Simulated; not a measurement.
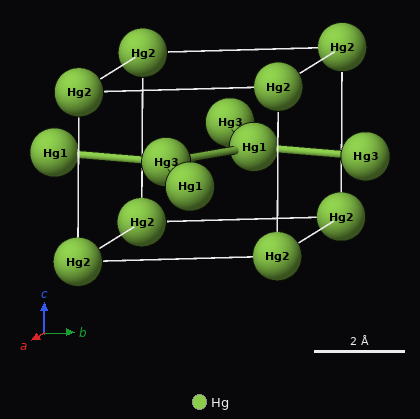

**Figure 1.** The structure (ball-and-stick view of the cell of the calculation, seen slightly off an axis; bonded neighbours outside the cell are drawn too; atoms are numbered from 1 in the order of the input). An atom can appear more than once, as a periodic image.

# Run report: Hg, field-gradient calculation

The run: field-gradient calculation of Hg (3 atoms in the cell). Method and program: DFT, PBEsol, PAW with the program's default frozen-core files, scalar-relativistic, no spin polarisation.

The structure derives from an entry of the Crystallography Open Database. It belongs to a series of runs on one base structure; here: equal xy, yz and zx shear strains of -2 %, PAW files. Figures and captions count atoms from 1; the log counts them from 0 in places.

The input:
```yaml
crystal:
  lattice:
    - [4.5400020208, -0.0454000202, -0.0454000202]
    - [-2.3093185812, 3.9544570933, -0.0166175607]
    - [-0.0387, -0.0387, 3.87]
  atoms:
    - { symbol: Hg, position: [0.3333333333, 0.6666666667, 0.5] }
    - { symbol: Hg, position: [0.0, 0.0, 0.0] }
    - { symbol: Hg, position: [0.6666666667, 0.3333333333, 0.5] }
kpoints:
  mp_grid: { grid: [8, 8, 9] }
scf:
  occupations: { method: fermi_dirac, width: 0.05 }
hamiltonian:
  xc: pbesol
  pseudopotentials: { kind: paw }
output:
  forces: true
  stress: true
  eigenvalues: true
  efg: { contact_densities: true }
  write_density: true
  write_potential: true
  elf: true
  volumetric_format: npy
```

Launched with:
```bash
dft run input.yaml --threads 1 --pin off --max-ram 4096MiB --backend cpu --events-out ev --progress --plain --runs-dir out
```

Log:
```
Hg: output.efg is read without spin–orbit coupling, which moves field gradients at and beside such atoms by some per cent and up to a factor of two; PAW files take it under magnetization.noncollinear and magnetization.spin_orbit
Engine: dft, x86_64-unknown-linux-gnu
Pseudopotentials: kind: paw
Pseudopotential: Hg, paw, valence charge 20, recommended cutoff 420 eV (normal), Hg.paw
Functional definition: PBEsol
  exchange = pbesol_x
  correlation = pbesol_c
Crystal: 3 atoms, lattice volume = 69.059 Å³
Basis set: ecut = 420 eV, 1343 PW (Γ), exchange–correlation on 64×64×54 points (8 copies of the dense FFT grid, shifted against one another)
Bands: 36, of which v1, the nominal top of the filled ones, is band 30 counted from 1 (29 counted from 0)
Symmetry: 2 space group operations
Space group: P-1 (ITA 2), of the structure as read, at distance tolerance 4.1e-5 Å
k-points: 290 of 576
Non-local potential: Hg, projectors of the file, l = 0: 3, l = 1: 2, l = 2: 2, l = 3: 1
PAW form: soft (Blöchl's): semilocal exchange-correlation on the pseudo side does not see the compensation charge
PAW frozen core: Hg, regenerated for the run's functional, and the local potential with it (the file was generated under x = pbe(κ = 0.804, μ = 0.2195149727645171), c = pbe(β = 0.06672455060314922))
PAW one-centre angular grid: Hg, 590 points (default); XC on 64 Gauss nodes
Initial density: superposition of atomic densities (neutral atoms: chi_scale 0, normalization atom), corrected by the library's trained network
Initial wavefunctions: pseudopotential atomic-orbital guess
Functional: x = pbesol(κ = 0.804, μ = 0.12345679012345678), c = pbesol(β = 0.046)
SCF iter   1: F=—  HF=-41003.447658 eV  |F-HF|=—  |Δ(HF+E_count)|=         —  Δρ=3.61e-3  dr2=1.12e-2  ethr=1.77e-3  ⟨swp⟩=6.3  Hψ=38841  notcnv=0  defer=12
preconditioner: auto → Kerker (q_TF=auto, 2.665 Å⁻¹)  [metal: Δε(μ)=0.012 eV  Ē_g=11.716 eV  σ=0.050 eV  W_gap=0.06  n_scr=20 (ndim 8)  ℏωp=26.8 eV  f_vac=0.000  D(μ)=1.01/eV (n_scr^D=8)]
SCF iter   2: F=—  HF=-41003.447534 eV  |F-HF|=—  |Δ(HF+E_count)|=   1.24e-4  Δρ=1.80e-3  dr2=3.07e-3  ethr=1.86e-5  ⟨swp⟩=2.2  Hψ=17254  notcnv=0  defer=88
SCF iter   3: F=—  HF=-41003.446568 eV  |F-HF|=—  |Δ(HF+E_count)|=   9.66e-4  Δρ=4.64e-4  dr2=1.91e-4  ethr=5.12e-6  ⟨swp⟩=2.1  Hψ=15204  notcnv=0  defer=88
SCF iter   4: F=—  HF=-41003.446545 eV  |F-HF|=—  |Δ(HF+E_count)|=   2.23e-5  Δρ=1.37e-4  dr2=1.19e-5  ethr=3.18e-7  ⟨swp⟩=2.1  Hψ=13066  notcnv=0  defer=88
SCF iter   5: F=—  HF=-41003.446547 eV  |F-HF|=—  |Δ(HF+E_count)|=   1.75e-6  Δρ=3.49e-5  dr2=1.05e-6  ethr=1.99e-8  ⟨swp⟩=2.6  Hψ=17955  notcnv=0  defer=88
SCF iter   6: F=—  HF=-41003.446547 eV  |F-HF|=—  |Δ(HF+E_count)|=   4.59e-8  Δρ=1.23e-5  dr2=1.02e-7  ethr=1.76e-9  ⟨swp⟩=2.3  Hψ=13843  notcnv=0  defer=88
SCF iter   7: F=-41003.446547 eV  HF=-41003.446547 eV  |F-HF|=8.59e-10  |Δ(HF+E_count)|=   1.76e-8  Δρ=3.45e-6  dr2=8.18e-9  ethr=1.67e-10  ⟨swp⟩=10.8  Hψ=62498  notcnv=0
SCF 1 converged in 7 iterations: F = -41003.446547 eV  dr2 = 8.18e-9
  greatest PAW one-centre occupation: 1.000 electrons in one spin orbital (limit 2), on the Hg atom at site 2 (counted from 0), in its partial waves of l = 0
SCF converged after 7 iterations
Free energy (F): -41003.446547 eV
Harris-Foulkes:  -41003.446547 eV  (|F-HF|=8.59e-10)
Internal energy: -41003.437985 eV  (E = F + TS)
E sigma→0 (E₀):  -41003.442266 eV
Entropy (-TS):   -0.008562 eV (-2.854 meV/atom)
Fermi energy:    15.383152 eV
--- Per-component energies (eV) ---
  E_band       = -1154.037304
  E_kinetic    = 1817.023940
  E_local      = -7678.927244  (includes V_loc(G=0)·N_el)
  E_nonlocal   = 227.209706
  E_hartree    = 3300.831748
  E_xc         = -659.307831
  E_vxc        = -788.354317  (∫ρ·V_xc dr)
  E_paw        = -29402.248829  (= ΣΔE_a)
  E_vpaw       = -1332.651464  (= ΣTr[D̂ρ^β])
  E_aug_tail   = 0.002695  (compensation charges beyond the density's cutoff)
  E_ewald      = -8609.008125
  E_core_change = 0.985954  (= ΣΔE_core)
  E_smearing   = -0.008562  (= −TS)
  E_closure    = 0.000000  (closes the sum)
  Σ components = -41003.446547   (vs F -41003.446547, Δ=0.00e0)
--- Forces (eV/Å), atoms counted from 1 ---
  atom   1  Hg     0.30326836     0.00779290    -0.00123091
  atom   2  Hg     0.00000000     0.00000000     0.00000000
  atom   3  Hg    -0.30326836    -0.00779290     0.00123091
  max |Σ_I F_I| component: 0.00e0 eV/Å
--- Stress (GPa, compression-positive) ---
       11.998949       0.631566      -0.169085
        0.631566      11.964211      -0.161651
       -0.169085      -0.161651      -0.446514
  P = ⅓ Tr σ = 7.8389 GPa (78.389 kbar)
--- PAW observables at the nuclei: V_zz in 10²¹ V/m², potentials from the cell's mean, atoms counted from 1 ---
  atom   1  Hg V_zz =   +25.711810   η = 0.0540   by run symmetry: allowed
            electrostatic potential = -16796.044532 V   contact ρ = 14111833.012347 e/Å³
  atom   2  Hg V_zz =    +3.694851   η = 0.4174   by run symmetry: allowed
            electrostatic potential = -16796.491408 V   contact ρ = 14111898.723908 e/Å³
  atom   3  Hg V_zz =   +25.711810   η = 0.0540   by run symmetry: allowed
            electrostatic potential = -16796.044532 V   contact ρ = 14111833.012347 e/Å³
--- Band table (eV; the first three rows and the last of 290) ---
  k-point 0: bands = ["-100.0634", "-100.0462", "-99.5015", "-48.5757", "-48.5584", "-48.4077", "-48.3974", "-48.3953", "-48.3743", "-47.8919", "-47.8871", "-47.8846", "5.3485", "7.1110", "7.3232", "7.4656", "7.5735", "7.6188", "7.7907", "7.9567", "8.1406", "8.1589", "8.5673", "8.5764", "8.6503", "8.7294", "9.4337", "9.4774", "15.7757", "17.2775", "17.9748", "18.9036", "19.0218", "19.1694", "19.3051", "23.2898"]
  k-point 1: bands = ["-100.0634", "-100.0462", "-99.5015", "-48.5757", "-48.5584", "-48.4078", "-48.3974", "-48.3953", "-48.3745", "-47.8920", "-47.8871", "-47.8847", "5.4337", "7.1949", "7.3168", "7.4342", "7.4939", "7.5644", "7.6834", "7.8055", "8.2676", "8.2905", "8.6495", "8.6673", "8.7092", "8.7547", "9.4186", "9.4647", "14.8497", "17.7749", "18.0601", "18.9623", "19.0784", "19.3181", "19.4522", "23.9557"]
  k-point 2: bands = ["-100.0634", "-100.0462", "-99.5015", "-48.5757", "-48.5583", "-48.4080", "-48.3974", "-48.3953", "-48.3748", "-47.8922", "-47.8871", "-47.8850", "5.6514", "7.2518", "7.3000", "7.3833", "7.4655", "7.5096", "7.5288", "7.6152", "8.4421", "8.4773", "8.8005", "8.8245", "8.8527", "8.8740", "9.3796", "9.4327", "13.2940", "18.3239", "18.3680", "19.1252", "19.2428", "19.7240", "19.8663", "24.2824"]
  k-point 289: bands = ["-100.0584", "-100.0512", "-99.5015", "-48.5842", "-48.5102", "-48.4471", "-48.3989", "-48.3854", "-48.3852", "-47.8924", "-47.8870", "-47.8853", "6.4429", "6.5860", "6.6386", "7.1473", "7.1644", "8.2514", "8.2914", "8.3785", "8.5210", "8.5528", "8.7258", "8.9390", "9.2613", "9.3244", "9.4293", "11.2086", "12.0360", "13.2381", "14.3158", "17.5783", "18.8206", "19.6459", "20.6561", "27.0991"]
```

File v_z.tsv:
```
# z_ang	v_es[eV]	v_tot[eV]
# format = dft-planar-average/11
# xc	pbesol
# density_cutoff_ev	1680
# datasets	Hg=:simpson_from_first_knot:soft:shift=-1128775
# lattice	4.540002021	-0.045400020	-0.045400020
# lattice	-2.309318581	3.954457093	-0.016617561
# lattice	-0.038700000	-0.038700000	3.870000000
# sites	3
# site	80	-0.045561714	2.601821389	1.908788286
# site	80	0.000000000	0.000000000	0.000000000
# site	80	2.237545154	1.268535684	1.899194133
0.000000	1.043061e1	9.363467e-2
0.143348	1.055601e1	3.046742e-1
0.286695	1.094896e1	8.686215e-1
0.430043	1.161440e1	1.687395e0
0.573391	1.250711e1	2.692473e0
0.716738	1.341226e1	3.620530e0
0.860086	1.390699e1	3.964664e0
1.003434	1.330404e1	2.969955e0
1.146781	1.131187e1	3.514979e-1
1.290129	8.575476e0	-3.159064e0
1.433477	5.909238e0	-6.635142e0
1.576824	3.812642e0	-9.462716e0
1.720172	2.446606e0	-1.138762e1
1.863520	1.789319e0	-1.235471e1
2.006867	1.789319e0	-1.235471e1
2.150215	2.446606e0	-1.138762e1
2.293563	3.812642e0	-9.462716e0
2.436910	5.909238e0	-6.635142e0
2.580258	8.575476e0	-3.159064e0
2.723606	1.131187e1	3.514979e-1
2.866953	1.330404e1	2.969955e0
3.010301	1.390699e1	3.964664e0
3.153649	1.341226e1	3.620530e0
3.296996	1.250711e1	2.692473e0
3.440344	1.161440e1	1.687395e0
3.583692	1.094896e1	8.686215e-1
3.727039	1.055601e1	3.046742e-1
```

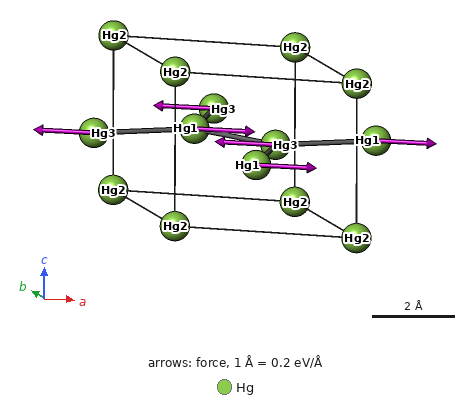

**Figure 2.** Forces on the atoms as pink arrows (ball-and-stick view of the cell of the calculation, seen slightly off an axis; bonded neighbours outside the cell are drawn too; atoms are numbered from 1 in the order of the input). The largest act on Hg1, Hg3 (0.30 eV/Å). The geometry is not a stationary point of this energy.

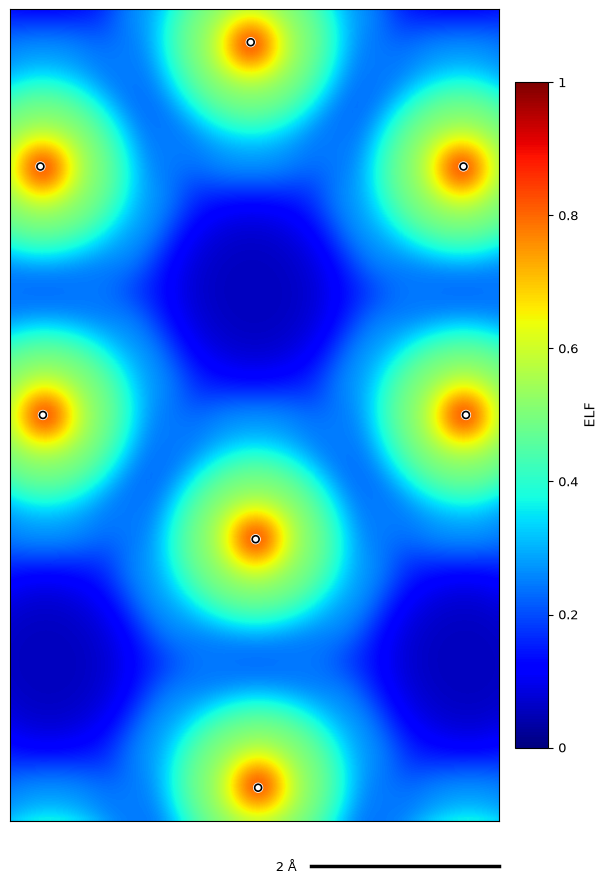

**Figure 3.** Electron localisation function on the (100) plane of the conventional cell. Circles mark the nuclei in the plane (Hg). Hg–Hg (2.60 Å): the ELF is about 0.25 at the midpoint; no localised pair between them. Hg–Hg (2.64 Å): the ELF is about 0.25 at the midpoint; no shared electron pair. The strong features right at Hg lie inside the PAW spheres (semicore, d or f shells) and say nothing about bonding. In a PAW calculation such maps are meaningful between the atoms, not at the nuclei.

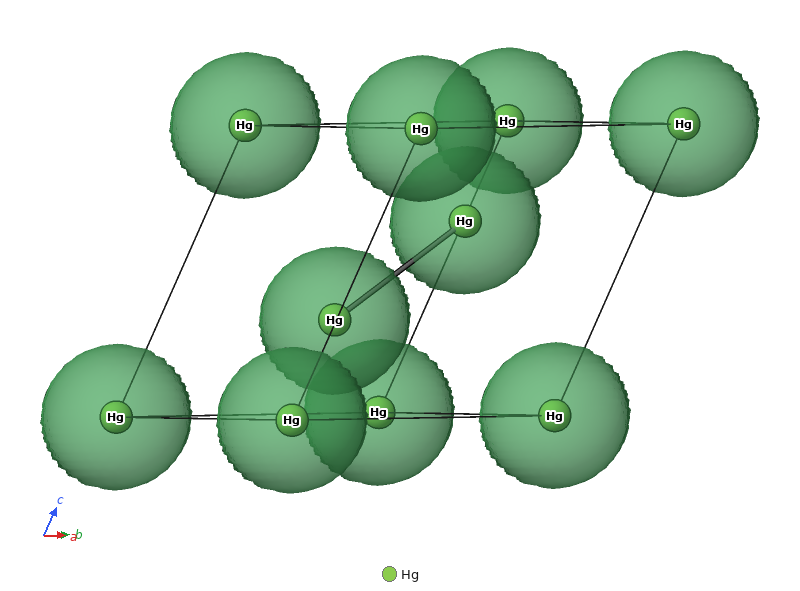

**Figure 4.** Isosurface of the valence charge density (pseudo) at 0.8 e/Å³ (green), seen at an oblique angle. Sticks mark near contacts. The outline is the cell set on symmetry axes. At this value the density breaks into separate islands; it holds about 80 % of the electrons treated as valence (semicore included). It is pinched off along the Hg–Hg (2.60 Å) and Hg–Hg (2.64 Å) contacts. On the grid the lowest density along these lines, outside the cores, is 0.47 e/Å³ (Hg–Hg, 2.60 Å) and 0.44 e/Å³ (Hg–Hg, 2.64 Å).

Key numbers:

```csv
quantity,value
outcome,converged
space group (tolerance 0.01 Å),P-1 (2)
electrons treated,60
free energy,−41003.4465 eV
Fermi energy,15.383 eV
pressure,7.84 GPa
field gradient V_zz (10²¹ V/m²),"Hg 25.71, Hg 3.69, Hg 25.71"
largest force (length of the vector),0.303 eV/Å
hardware,"1 thread of AMD EPYC (Zen 5), 32 GiB of memory available, shared host"
wall time,13 s
peak memory,0.76 GiB
```

The program warns: the field gradients leave out spin–orbit coupling. Spin–orbit coupling is left out, which matters for Hg.
